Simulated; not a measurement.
# Zone-centre vibrations of GaN

GaN in the hexagonal space group P6₃mc, a = 3.219 Å and c = 5.244 Å. The modes were computed with PBE by linear response (a plane-wave cutoff of 1143 eV and 9 × 9 × 6 k-points), at the computed lattice constants. Each line is drawn with a width of 8 cm⁻¹, chosen for the plot; the lines are those of transverse modes, and the longitudinal ones of polar modes lie higher.

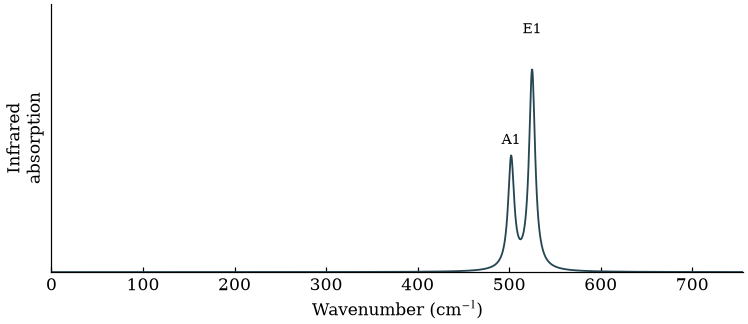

Of the 12 modes at the zone centre three are acoustic. The other 9 lie at six frequencies. The strongest infrared line is the E1 one at 525.0 cm⁻¹.

| frequency (cm⁻¹) | modes | infrared (strongest = 100) |
| --- | --- | --- |
| 136.4 | 2 | 0 |
| 319.4 | 1 | 0 |
| 502.1 | 1 | 55 |
| 525.0 | 2 | 100 |
| 532.0 | 2 | 0 |
| 657.0 | 1 | 0 |

Measured cost: 5.1 min on 4 threads of Intel Xeon at 2.50GHz (Skylake/Cascade Lake), shared host (DFPT phonons, PBE, GaN, 4 atoms, k-mesh 9×9×6, cutoff 1142.9 eV).
